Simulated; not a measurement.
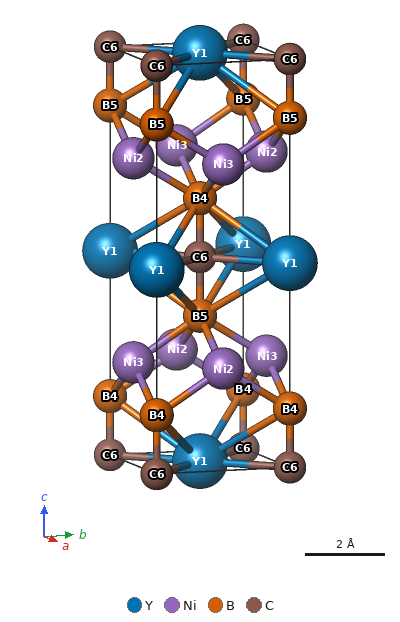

**Figure 1.** The input geometry (ball-and-stick view of the cell 2 times as large as that of the calculation, set on its symmetry axes, seen slightly off an axis; atoms are numbered from 1 in the order of the input).

# Run report: YNi$_{2}$B$_{2}$C, single-point calculation

- system: YNi$_{2}$B$_{2}$C (I4/mmm, 6 atoms in the cell)
- method: DFT PBEsol, scalar-relativistic, plane waves, PAW, no spin polarisation

The structure derives from a Materials Project entry. Figures and captions count atoms from 1; the log counts them from 0 in places.

**Input file**
```yaml
crystal:
  lattice:
    - [0.0, -3.6183917881, 0.0]
    - [3.6183917881, 0.0, 0.0]
    - [-1.809195894, 1.809195894, 5.287973118]
  atoms:
    - { symbol: "Y", position: [0.5, 0.5, 0.0] }
    - { symbol: Ni, position: [0.75, 0.25, 0.5] }
    - { symbol: Ni, position: [0.25, 0.75, 0.5] }
    - { symbol: B, position: [0.143902, 0.143902, 0.287804] }
    - { symbol: B, position: [0.856098, 0.856098, 0.712196] }
    - { symbol: C, position: [0.0, 0.0, 0.0] }
basis:
  ecutwfc: 500
  fft_grid_basis: typed
kpoints:
  mp_grid: { grid: [10, 10, 10] }
hamiltonian:
  xc: pbesol
  pseudopotentials: { kind: paw }
scf:
  occupations: { method: gaussian, width: 0.05 }
output:
  forces: true
  stress: true
  eigenvalues: true
  bader: true
  write_density: true
  volumetric_format: npy
  elf: true
```

Run on 2 threads of Arm Neoverse N1, 98 GiB of memory available, shared host.

Command:
```bash
dft run input.yaml --threads 2 --pin off --max-ram 4096MiB --backend cpu --events-out ev --progress --plain --runs-dir out
```

**Output**
```
Engine: dft, aarch64-unknown-linux-gnu
Pseudopotentials: kind: paw
Pseudopotential: Y, paw, valence charge 11, recommended cutoff 420 eV (normal), Y.paw
Pseudopotential: Ni, paw, valence charge 18, recommended cutoff 420 eV (normal), Ni.paw
Pseudopotential: B, paw, valence charge 3, recommended cutoff 420 eV (normal), B.paw
Pseudopotential: C, paw, valence charge 4, recommended cutoff 420 eV (normal), C.paw
Functional definition: PBEsol
  exchange = pbesol_x
  correlation = pbesol_c
Crystal: 6 atoms, lattice volume = 69.234 Å³
Basis set: ecut = 500 eV, 1791 PW (Γ), exchange–correlation on 54×54×90 points (8 copies of the dense FFT grid, shifted against one another)
Bands: 35, of which v1, the nominal top of the filled ones, is band 29 counted from 1 (28 counted from 0)
Symmetry: 16 space group operations
Space group: I4/mmm (ITA 139), of the structure as read, at distance tolerance 4.1e-5 Å
k-points: 102 of 1000
Non-local potential: Y, projectors of the file, l = 0: 3, l = 1: 2, l = 2: 2, l = 3: 1
Non-local potential: Ni, projectors of the file, l = 0: 3, l = 1: 2, l = 2: 3, l = 3: 1
Non-local potential: B, projectors of the file, l = 0: 2, l = 1: 2, l = 2: 1
Non-local potential: C, projectors of the file, l = 0: 2, l = 1: 2, l = 2: 1
PAW form: soft (Blöchl's): semilocal exchange-correlation on the pseudo side does not see the compensation charge
PAW frozen core: Y, regenerated for the run's functional, and the local potential with it (the file was generated under x = pbe(κ = 0.804, μ = 0.2195149727645171), c = pbe(β = 0.06672455060314922))
PAW frozen core: Ni, regenerated for the run's functional, and the local potential with it (the file was generated under x = pbe(κ = 0.804, μ = 0.2195149727645171), c = pbe(β = 0.06672455060314922))
PAW frozen core: B, regenerated for the run's functional, and the local potential with it (the file was generated under x = pbe(κ = 0.804, μ = 0.2195149727645171), c = pbe(β = 0.06672455060314922))
PAW frozen core: C, regenerated for the run's functional, and the local potential with it (the file was generated under x = pbe(κ = 0.804, μ = 0.2195149727645171), c = pbe(β = 0.06672455060314922))
PAW one-centre angular grid: Y, 590 points (default); XC on 64 Gauss nodes
PAW one-centre angular grid: Ni, 590 points (default); XC on 64 Gauss nodes
PAW one-centre angular grid: B, 110 points (default); XC on 64 Gauss nodes
PAW one-centre angular grid: C, 110 points (default); XC on 64 Gauss nodes
Initial density: superposition of atomic densities (neutral atoms: chi_scale 0, normalization atom), corrected by the library's trained network
Initial wavefunctions: pseudopotential atomic-orbital guess
Functional: x = pbesol(κ = 0.804, μ = 0.12345679012345678), c = pbesol(β = 0.046)
SCF iter   1: F=—  HF=-15960.127405 eV  |F-HF|=—  |Δ(HF+E_count)|=         —  Δρ=1.81e-2  dr2=1.83e-1  ethr=1.77e-3  ⟨swp⟩=6.2  Hψ=13511  notcnv=0  defer=10
preconditioner: auto → Kerker (q_TF=auto, 2.641 Å⁻¹)  [metal: Δε(μ)=0.001 eV  Ē_g=9.591 eV  σ=0.050 eV  W_gap=0.02  n_scr=24 (ndim 8)  ℏωp=27.9 eV  f_vac=0.000  D(μ)=4.86/eV (n_scr^D=54)]
SCF iter   2: F=—  HF=-15960.107736 eV  |F-HF|=—  |Δ(HF+E_count)|=   1.97e-2  Δρ=4.87e-3  dr2=2.33e-2  ethr=3.20e-4  ⟨swp⟩=2.0  Hψ=5074  notcnv=0  defer=128
SCF iter   3: F=—  HF=-15960.103937 eV  |F-HF|=—  |Δ(HF+E_count)|=   3.80e-3  Δρ=1.87e-3  dr2=5.42e-3  ethr=4.08e-5  ⟨swp⟩=1.8  Hψ=4322  notcnv=0  defer=139
SCF iter   4: F=—  HF=-15960.102897 eV  |F-HF|=—  |Δ(HF+E_count)|=   1.04e-3  Δρ=3.52e-4  dr2=3.36e-4  ethr=9.50e-6  ⟨swp⟩=2.0  Hψ=5177  notcnv=0  defer=139
SCF iter   5: F=—  HF=-15960.102822 eV  |F-HF|=—  |Δ(HF+E_count)|=   7.41e-5  Δρ=1.31e-4  dr2=1.99e-5  ethr=5.89e-7  ⟨swp⟩=2.0  Hψ=5092  notcnv=0  defer=139
SCF iter   6: F=—  HF=-15960.102837 eV  |F-HF|=—  |Δ(HF+E_count)|=   1.50e-5  Δρ=1.01e-4  dr2=1.03e-5  ethr=3.50e-8  ⟨swp⟩=1.7  Hψ=4399  notcnv=0  defer=141
SCF iter   7: F=—  HF=-15960.102836 eV  |F-HF|=—  |Δ(HF+E_count)|=   1.19e-6  Δρ=1.46e-5  dr2=1.64e-7  ethr=1.81e-8  ⟨swp⟩=1.7  Hψ=3660  notcnv=0  defer=141
SCF iter   8: F=-15960.102836 eV  HF=-15960.102836 eV  |F-HF|=1.30e-8  |Δ(HF+E_count)|=   3.09e-8  Δρ=6.07e-6  dr2=2.85e-8  ethr=1.75e-10  ⟨swp⟩=9.0  Hψ=15500  notcnv=0
SCF 1 converged in 8 iterations: F = -15960.102836 eV  dr2 = 2.85e-8
  greatest PAW one-centre occupation: 1.001 electrons in one spin orbital (limit 2), on the Ni atom at site 2 (counted from 0), in its partial waves of l = 1
SCF converged after 8 iterations
Free energy (F): -15960.102836 eV
Harris-Foulkes:  -15960.102836 eV  (|F-HF|=1.30e-8)
Internal energy: -15960.097845 eV  (E = F + TS)
E sigma→0 (E₀):  -15960.100341 eV
Entropy (-TS):   -0.004991 eV (-0.832 meV/atom)
Fermi energy:    13.250056 eV
--- Per-component energies (eV) ---
  E_band       = -769.759745
  E_kinetic    = 1052.720999
  E_local      = -10180.508637  (includes V_loc(G=0)·N_el)
  E_nonlocal   = 1371.758660
  E_hartree    = 4325.682506
  E_xc         = -452.405686
  E_vxc        = -552.513885  (∫ρ·V_xc dr)
  E_paw        = -6208.462302  (= ΣΔE_a)
  E_vpaw       = -1112.577589  (= ΣTr[D̂ρ^β])
  E_aug_tail   = 0.000434  (compensation charges beyond the density's cutoff)
  E_ewald      = -5869.477691
  E_core_change = 0.593873  (= ΣΔE_core)
  E_smearing   = -0.004991  (= −TS)
  E_closure    = 0.000000  (closes the sum)
  Σ components = -15960.102836   (vs F -15960.102836, Δ=0.00e0)
--- Forces (eV/Å), atoms counted from 1 ---
  atom   1  Y      0.00000000    -0.00000000     0.00000000
  atom   2  Ni     0.00000000     0.00000000     0.00000000
  atom   3  Ni    -0.00000000     0.00000000    -0.00000000
  atom   4  B     -0.00000000     0.00000000    -0.14498261
  atom   5  B      0.00000000    -0.00000000     0.14498261
  atom   6  C     -0.00000000     0.00000000     0.00000000
  max |Σ_I F_I| component: 4.93e-31 eV/Å
--- Stress (GPa, compression-positive) ---
      -14.949947       0.000000       0.000000
        0.000000     -14.949947      -0.000000
        0.000000      -0.000000     -14.908896
  P = ⅓ Tr σ = -14.9363 GPa (-149.363 kbar)
--- Band table (eV; the first three rows and the last of 102) ---
  k-point 0: bands = ["-89.9350", "-89.9192", "-50.5396", "-50.5396", "-50.4604", "-50.4604", "-50.4053", "-50.3885", "-29.0638", "-9.1320", "-9.0268", "-9.0268", "-0.0373", "4.7774", "4.7833", "8.3614", "9.2509", "9.2509", "9.9414", "10.8052", "11.0686", "11.0686", "11.5951", "12.1132", "12.1132", "12.1416", "12.5404", "12.5404", "12.7188", "12.8436", "13.5710", "16.8249", "16.9011", "17.9653", "18.6101"]
  k-point 1: bands = ["-89.9350", "-89.9192", "-50.5396", "-50.5396", "-50.4604", "-50.4604", "-50.4053", "-50.3885", "-29.0637", "-9.1332", "-9.0267", "-9.0267", "-0.0192", "4.2791", "5.3368", "8.3327", "9.2689", "9.2689", "9.9421", "10.8135", "10.9512", "10.9512", "11.5263", "12.0282", "12.0282", "12.1420", "12.7188", "12.8188", "12.8188", "12.9378", "13.3713", "16.8525", "16.8976", "17.9262", "18.4413"]
  k-point 2: bands = ["-89.9350", "-89.9192", "-50.5396", "-50.5396", "-50.4604", "-50.4604", "-50.4053", "-50.3885", "-29.0637", "-9.1363", "-9.0267", "-9.0267", "0.0297", "3.8516", "5.9259", "8.2489", "9.3228", "9.3228", "9.9437", "10.6853", "10.6853", "10.8400", "11.3791", "11.9739", "11.9739", "12.1426", "12.7188", "12.8743", "13.1531", "13.3633", "13.3633", "16.8886", "16.9022", "17.8545", "17.9439"]
  k-point 101: bands = ["-89.9270", "-89.9270", "-50.5490", "-50.5490", "-50.4530", "-50.4530", "-50.3968", "-50.3968", "-29.0181", "-9.3211", "-9.3203", "-9.0484", "0.5913", "5.0817", "7.8089", "7.8765", "8.2235", "9.5021", "9.5343", "9.8076", "10.3655", "10.6117", "10.6571", "10.8861", "11.4157", "11.4856", "11.8611", "11.8637", "12.8026", "13.0371", "15.1809", "15.6881", "17.0769", "18.3673", "18.9161"]
--- Bader charges: 6 sites ---
  site symbol  charge [e]  shift [e]
     0      Y      1.7846     0.0000
     1     Ni     -0.1585     0.0074
     2     Ni     -0.1585     0.0074
     3      B      0.4459     0.0072
     4      B      0.4459     0.0072
     5      C     -2.3594     0.0004
  estimated error of the sums over rays = 7.9e-4 e
```

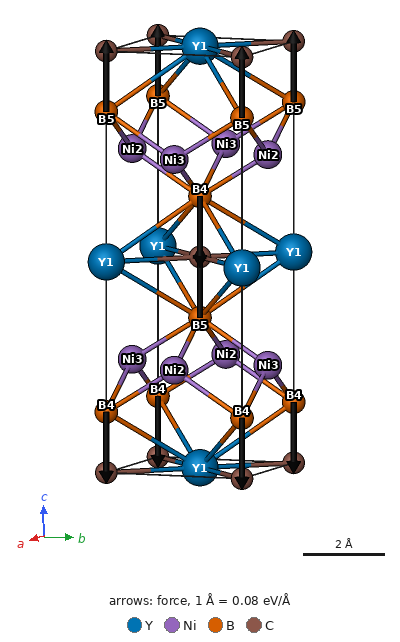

**Figure 2.** Forces on the atoms as black arrows (ball-and-stick view of the cell 2 times as large as that of the calculation, set on its symmetry axes, seen slightly off an axis; atoms are numbered from 1 in the order of the input). The largest act on B4, B5 (0.14 eV/Å). The geometry is not a stationary point of this energy.

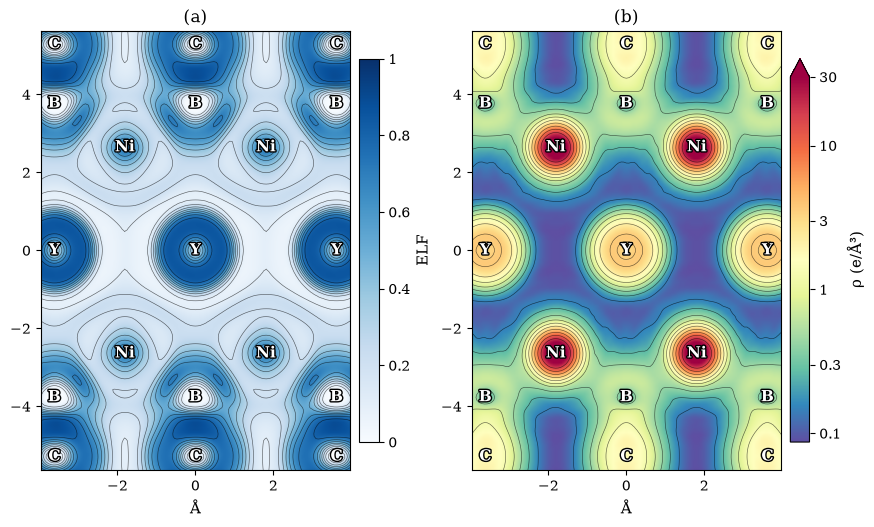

**Figure 3.** (a) electron localisation function; (b) valence pseudo-density on the (100) plane of the conventional cell. The section cuts through Y, Ni, B and C sites. Ni–B (2.13 Å): ρ at the midpoint is about 0.54 e/Å³; the ELF is about 0.35 at the midpoint. Away from the nuclei the density in this plane falls to 0.09 e/Å³ at its lowest. The strong features right at Y and Ni lie inside the PAW spheres (semicore, d or f shells) and say nothing about bonding. The fields are those of the smooth PAW valence density.

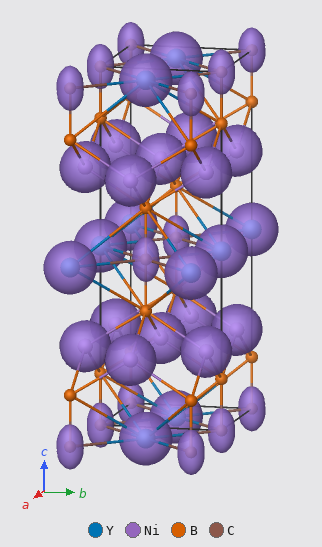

**Figure 4.** Isosurface of the valence electron density at 1.5 e/Å³ (purple), seen slightly off an axis. Sticks mark near contacts. The outline is the cell set on symmetry axes. At this value the density breaks into separate islands; it holds about 60 % of the electrons treated as valence (semicore included). It is pinched off along the B–C (1.52 Å), Ni–B (2.13 Å), Y–C (2.56 Å) and Y–B (2.98 Å) contacts. On the grid the lowest density along these lines, outside the cores, is 1.2 e/Å³ (B–C, 1.52 Å), 0.51 e/Å³ (Ni–B, 2.13 Å), 0.27 e/Å³ (Y–C, 2.56 Å) and 0.17 e/Å³ (Y–B, 2.98 Å).

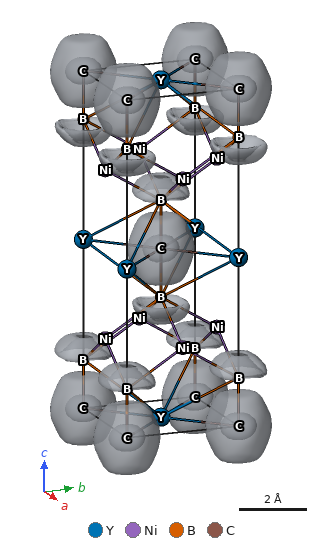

**Figure 5.** Isosurface of the electron localisation function at 0.65 (grey), seen slightly off an axis. Core shells and regions of very low density are left out. Sticks mark near contacts. The outline is the cell set on symmetry axes. Along the contacts the grid gives the following. B–C (1.52 Å): the ELF peaks at about 0.90 between the atoms, as expected for localised, shared-pair bonding. Ni–B (2.13 Å): the ELF is about 0.35 at the midpoint.

**Results in brief**

| quantity | value |
| --- | --- |
| outcome | converged |
| space group (tolerance 0.01 Å) | I4/mmm (139) |
| electrons treated | 57 |
| free energy | −15960.1028 eV |
| Fermi energy | 13.250 eV |
| gap on the k-point mesh | none (metallic) |
| pressure | −14.94 GPa |
| largest force (length of the vector) | 0.145 eV/Å |
| wall time | 72 s (CPU time 2.4 min) |
| peak memory | 0.54 GiB |

**Remarks**

The run has no spin polarisation, so a magnetic state may lie lower. The cell is under a tension of 14.9 GPa at this level, so it is not at its equilibrium volume.
